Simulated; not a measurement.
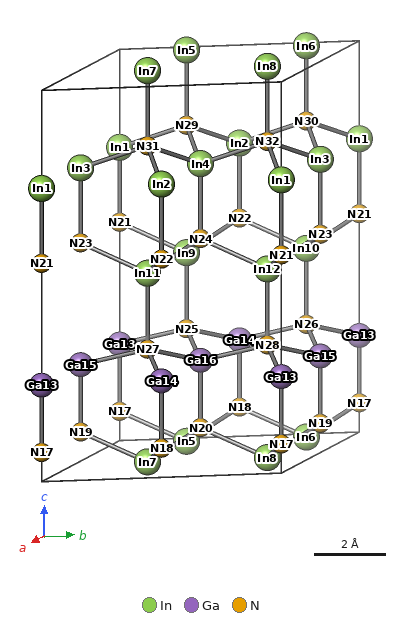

The structure (ball-and-stick view of the cell of the calculation, seen slightly off an axis; atoms are numbered from 1 in the order of the input).

Run report: In₃GaN₄, single-point calculation (part 1 of 2)

The run: single-point calculation of In₃GaN₄ (P3m1, 32 atoms in the cell). Method and program: DFT PBE, scalar-relativistic, plane waves, PAW, no spin polarisation.

The structure derives from a Materials Project entry. Figures and captions count atoms from 1; the log counts them from 0 in places.

The input
```yaml
crystal:
  lattice:
    - [6.98576, 0.0, 0.0]
    - [-3.49288, 6.049846, 0.0]
    - [0.0, 0.0, 11.354861]
  atoms:
    - { symbol: In, position: [0.0, 0.0, 0.749555] }
    - { symbol: In, position: [0.0, 0.5, 0.749555] }
    - { symbol: In, position: [0.5, 0.0, 0.749555] }
    - { symbol: In, position: [0.5, 0.5, 0.749555] }
    - { symbol: In, position: [0.166667, 0.333333, 0.00844] }
    - { symbol: In, position: [0.166667, 0.833333, 0.00844] }
    - { symbol: In, position: [0.666667, 0.333333, 0.00844] }
    - { symbol: In, position: [0.666667, 0.833333, 0.00844] }
    - { symbol: In, position: [0.166667, 0.333333, 0.490524] }
    - { symbol: In, position: [0.166667, 0.833333, 0.490524] }
    - { symbol: In, position: [0.666667, 0.333333, 0.490524] }
    - { symbol: In, position: [0.666667, 0.833333, 0.490524] }
    - { symbol: Ga, position: [0.0, 0.0, 0.246741] }
    - { symbol: Ga, position: [0.0, 0.5, 0.246741] }
    - { symbol: Ga, position: [0.5, 0.0, 0.246741] }
    - { symbol: Ga, position: [0.5, 0.5, 0.246741] }
    - { symbol: "N", position: [0.0, 0.0, 0.074718] }
    - { symbol: "N", position: [0.0, 0.5, 0.074718] }
    - { symbol: "N", position: [0.5, 0.0, 0.074718] }
    - { symbol: "N", position: [0.5, 0.5, 0.074718] }
    - { symbol: "N", position: [0.0, 0.0, 0.5581] }
    - { symbol: "N", position: [0.0, 0.5, 0.5581] }
    - { symbol: "N", position: [0.5, 0.0, 0.5581] }
    - { symbol: "N", position: [0.5, 0.5, 0.5581] }
    - { symbol: "N", position: [0.166667, 0.333333, 0.296412] }
    - { symbol: "N", position: [0.166667, 0.833333, 0.296412] }
    - { symbol: "N", position: [0.666667, 0.333333, 0.296412] }
    - { symbol: "N", position: [0.666667, 0.833333, 0.296412] }
    - { symbol: "N", position: [0.166667, 0.333333, 0.816308] }
    - { symbol: "N", position: [0.166667, 0.833333, 0.816308] }
    - { symbol: "N", position: [0.666667, 0.333333, 0.816308] }
    - { symbol: "N", position: [0.666667, 0.833333, 0.816308] }
basis:
  ecutwfc: 420
  fft_grid_basis: typed
kpoints:
  mp_grid: { grid: [3, 3, 1] }
hamiltonian:
  xc: pbe
  pseudopotentials: { kind: paw }
scf:
  occupations: { method: gaussian, width: 0.05 }
output:
  forces: true
  stress: false
  eigenvalues: true
  bader: false
  write_density: true
  volumetric_format: npy
```

Machine: 4 threads of Arm Neoverse N1, 98 GiB of memory available, shared host.

Run as:
```bash
dft run input.yaml --threads 4 --pin off --max-ram 10240MiB --backend cpu --events-out ev --progress --plain --runs-dir out
```

Log
```
Warning: the atoms were moved onto the symmetric positions of the space group found under crystal.symmetry.tolerance 1.0e-5 (fractional; no operation is sought that the atoms, as they stand in a round, miss by more than twice it, and no atom is moved by as much as it), and the run uses the moved positions. Before a round's move an operation carried an atom to 3.49e-6 Å from where it should land, the largest such distance. Atom 4 (counting from 0) moved farthest, by 4.03e-6 Å; the longest move in fractions of the cell, of whichever atom, is 0.04 of the tolerance, in 1 round. To run the atoms as typed, lower crystal.symmetry.tolerance until the operations that they miss are no longer found, or set crystal.symmetry.detect: false (a key that needs symmetry detection or time reversal refuses this as the deck is read). The positions used, in the order of the run's atom list: position: [-1.850372590034581e-17, 9.251876185062706e-18, 0.749555]; position: [-1.850372590034581e-17, 0.5, 0.749555]; position: [0.5, 9.251876185062706e-18, 0.749555]; position: [0.5, 0.5, 0.749555]; position: [0.16666666666666663, 0.33333333333333337, 0.00844]; position: [0.16666666666666663, 0.8333333333333334, 0.00844]; position: [0.6666666666666666, 0.33333333333333337, 0.00844]; position: [0.6666666666666666, 0.8333333333333334, 0.00844]; position: [0.16666666666666663, 0.33333333333333337, 0.490524]; position: [0.16666666666666663, 0.8333333333333334, 0.490524]; position: [0.6666666666666666, 0.33333333333333337, 0.490524]; position: [0.6666666666666666, 0.8333333333333334, 0.490524]; position: [-1.850372590034581e-17, 9.251876185062706e-18, 0.246741]; position: [-1.850372590034581e-17, 0.5, 0.246741]; position: [0.5, 9.251876185062706e-18, 0.246741]; position: [0.5, 0.5, 0.246741]; position: [-1.850372590034581e-17, 9.251876185062706e-18, 0.074718]; position: [-1.850372590034581e-17, 0.5, 0.074718]; position: [0.5, 9.251876185062706e-18, 0.074718]; position: [0.5, 0.5, 0.074718]; position: [-1.850372590034581e-17, 9.251876185062706e-18, 0.5581]; position: [-1.850372590034581e-17, 0.5, 0.5581]; position: [0.5, 9.251876185062706e-18, 0.5581]; position: [0.5, 0.5, 0.5581]; position: [0.16666666666666663, 0.33333333333333337, 0.296412]; position: [0.16666666666666663, 0.8333333333333334, 0.296412]; position: [0.6666666666666666, 0.33333333333333337, 0.296412]; position: [0.6666666666666666, 0.8333333333333334, 0.296412]; position: [0.16666666666666663, 0.33333333333333337, 0.816308]; position: [0.16666666666666663, 0.8333333333333334, 0.816308]; position: [0.6666666666666666, 0.33333333333333337, 0.816308]; position: [0.6666666666666666, 0.8333333333333334, 0.816308]; The lattice was moved too: crystal.lattice keeps the space group found at crystal.symmetry.tolerance 1.0e-5 only nearly: the operation that it misses by the most changes a squared length by the fraction 1.07e-7. The run uses the lattice that is a stretch of the typed one, with no rotation, onto the one that keeps every operation to a double's rounding (on a very oblique basis the stretch itself rounds by more); the deck's lattice vector that moved farthest moved by 2.17e-7 Å. To run the lattice as typed, set crystal.symmetry.tolerance under 1.07e-7, the least fraction by which an operation that the lattice misses changes a squared length (the same key also sets how far an atom may lie from its image, so lowering it can lose operations that the atoms keep only within it), or set crystal.symmetry.detect: false, as for the atoms. crystal.lattice made exact, in Å and degrees: [[6.985760216655784, 0.0, 0.0], [-3.492880108327892, 6.0498458123705925, 0.0], [0.0, 0.0, 11.354861]]. Pasted over the deck's crystal.lattice, beside positions in fractional coordinates, it runs the same cell (given as lengths and angles, that cell in the form's own orientation, a rigid turn of the misfit's size from the one run here, for which a checkpoint.post_process_only pass over this run's state can be refused: where this run relaxes nothing, give such a pass this deck's own crystal.lattice, as typed; behind a relaxation, as crystal.lattice, the state's own cell, identity.cell in its checkpoint.json), and a matrix so pasted ends this notice, except on a very skew basis of the lattice, where the rounding of the pasted numbers themselves can read as a misfit: the cell is then moved again, and that move is told again. The lattice as run is in this notice's lattice.as_run_ang field (Run.prep()["deck_notices"] in Python, the deck_notice line of an events file, deck_notices of dft run --dry-run=json, or deck_notices in record.json in the deck's checkpoint.write directory).
Engine: dft, aarch64-unknown-linux-gnu
Pseudopotentials: kind: paw
Pseudopotential: In, paw, valence charge 13, recommended cutoff 420 eV (normal), In.paw
Pseudopotential: Ga, paw, valence charge 13, recommended cutoff 420 eV (normal), Ga.paw
Pseudopotential: N, paw, valence charge 5, recommended cutoff 420 eV (normal), N.paw
Functional definition: PBE
  parameter kappa = 0.804
  parameter beta = 0.06672455060314922
  exchange = pbe_x(kappa = kappa, mu = beta*pi^2/3)
  correlation = pbe_c(beta = beta)
Crystal: 32 atoms, lattice volume = 479.888 Å³
Basis set: ecut = 420 eV, 9415 PW (Γ), exchange–correlation on 96×96×160 points (8 copies of the dense FFT grid, shifted against one another)
Bands: 176, of which v1, the nominal top of the filled ones, is band 144 counted from 1 (143 counted from 0)
Symmetry: 24 space group operations
Space group: P3m1 (ITA 156), of the structure as read, at distance tolerance 7.8e-5 Å
k-points: 3 of 9 (time reversal used)
Non-local potential: In, projectors of the file, l = 0: 2, l = 1: 2, l = 2: 2, l = 3: 2
Non-local potential: Ga, projectors of the file, l = 0: 2, l = 1: 2, l = 2: 3, l = 3: 1
Non-local potential: N, projectors of the file, l = 0: 2, l = 1: 2, l = 2: 1
PAW form: soft (Blöchl's): semilocal exchange-correlation on the pseudo side does not see the compensation charge
PAW one-centre angular grid: In, 590 points (default); XC on 64 Gauss nodes
PAW one-centre angular grid: Ga, 590 points (default); XC on 64 Gauss nodes
PAW one-centre angular grid: N, 110 points (default); XC on 64 Gauss nodes
Initial density: superposition of atomic densities (neutral atoms: chi_scale 0, normalization atom), corrected by the library's trained network
Initial wavefunctions: pseudopotential atomic-orbital guess
Functional: x = pbe(κ = 0.804, μ = 0.2195149727645171), c = pbe(β = 0.06672455060314922)
SCF iter   1: F=—  HF=-88449.330242 eV  |F-HF|=—  |Δ(HF+E_count)|=         —  Δρ=3.18e-3  dr2=1.04e-1  ethr=1.77e-3  ⟨swp⟩=6.0  Hψ=1927  notcnv=0
preconditioner: auto → LDOS  [metal: Δε(μ)=0.000 eV  Ē_g=14.966 eV  σ=0.050 eV  W_gap=0.00  n_scr=134 (ndim 8)  ℏωp=28.8 eV  f_vac=0.014  D(μ)=5.02/eV (n_scr^D=22)  β→1.0]
SCF iter   2: F=—  HF=-88449.335694 eV  |F-HF|=—  |Δ(HF+E_count)|=   5.45e-3  Δρ=3.56e-3  dr2=7.16e-2  ethr=3.60e-5  ⟨swp⟩=2.0  Hψ=1053  notcnv=0  defer=72
SCF iter   3: F=—  HF=-88449.318451 eV  |F-HF|=—  |Δ(HF+E_count)|=   1.72e-2  Δρ=5.58e-4  dr2=4.40e-3  ethr=2.49e-5  ⟨swp⟩=2.0  Hψ=891  notcnv=0  defer=72
SCF iter   4: F=—  HF=-88449.317879 eV  |F-HF|=—  |Δ(HF+E_count)|=   5.72e-4  Δρ=3.18e-4  dr2=7.56e-4  ethr=1.53e-6  ⟨swp⟩=2.0  Hψ=851  notcnv=0  defer=42
automatic band count: iteration 4 solves 166 bands in place of 176: the levels show a gap, and the empty bands left out lie too high to hold charge; the band table lists the bands solved (type scf.n_extra_bands for more)
SCF iter   5: F=—  HF=-88449.317712 eV  |F-HF|=—  |Δ(HF+E_count)|=   1.67e-4  Δρ=9.15e-5  dr2=7.32e-5  ethr=2.63e-7  ⟨swp⟩=2.0  Hψ=844  notcnv=0  defer=42
SCF iter   6: F=—  HF=-88449.317495 eV  |F-HF|=—  |Δ(HF+E_count)|=   2.17e-4  Δρ=2.27e-5  dr2=3.72e-6  ethr=2.54e-8  ⟨swp⟩=2.7  Hψ=814  notcnv=0  defer=38
SCF iter   7: F=—  HF=-88449.317495 eV  |F-HF|=—  |Δ(HF+E_count)|=   3.99e-7  Δρ=7.18e-6  dr2=2.43e-7  ethr=1.29e-9  ⟨swp⟩=2.0  Hψ=877  notcnv=0  defer=38
SCF iter   8: F=-88449.317495 eV  HF=-88449.317495 eV  |F-HF|=1.23e-8  |Δ(HF+E_count)|=   3.74e-8  Δρ=2.24e-6  dr2=3.01e-8  ethr=3.47e-11  ⟨swp⟩=10.0  Hψ=1860  notcnv=0
SCF 1 converged in 8 iterations: F = -88449.317495 eV  dr2 = 3.01e-8
  greatest PAW one-centre occupation: 0.995 electrons in one spin orbital (limit 2), on the Ga atom at site 15 (counted from 0), in its partial waves of l = 2
```

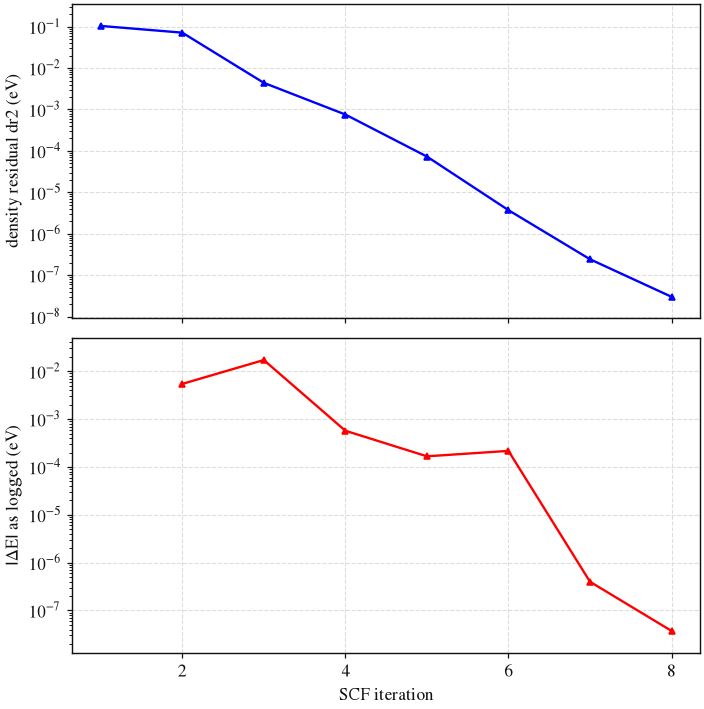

Convergence of the self-consistent field: density residual dr2 and size of the energy change against the SCF iteration. The residual falls at every step.

```
SCF converged after 8 iterations
Free energy (F): -88449.317495 eV
Harris-Foulkes:  -88449.317495 eV  (|F-HF|=1.23e-8)
Internal energy: -88449.311172 eV  (E = F + TS)
E sigma→0 (E₀):  -88449.314333 eV
Entropy (-TS):   -0.006323 eV (-0.198 meV/atom)
Fermi energy:    9.077525 eV
--- Per-component energies (eV) ---
  E_band       = -186.316415
  E_kinetic    = 5448.146792
  E_local      = -23772.791348  (includes V_loc(G=0)·N_el)
  E_nonlocal   = 6876.912607
  E_hartree    = 9778.196637
  E_xc         = -3799.912646
  E_vxc        = -2621.050377  (∫ρ·V_xc dr)
  E_paw        = -59902.249232  (= ΣΔE_a)
  E_vpaw       = -5673.925165  (= ΣTr[D̂ρ^β])
  E_aug_tail   = 0.001327  (compensation charges beyond the density's cutoff)
  E_ewald      = -23077.615310
  E_smearing   = -0.006323  (= −TS)
  E_closure    = 0.000000  (closes the sum)
  Σ components = -88449.317495   (vs F -88449.317495, Δ=0.00e0)
```

Run time: the run behind this (32 atoms in its input) took 12 s of wall time on 4 threads of Arm Neoverse N1. The machine was shared, so the time is rough. The program was a development build.
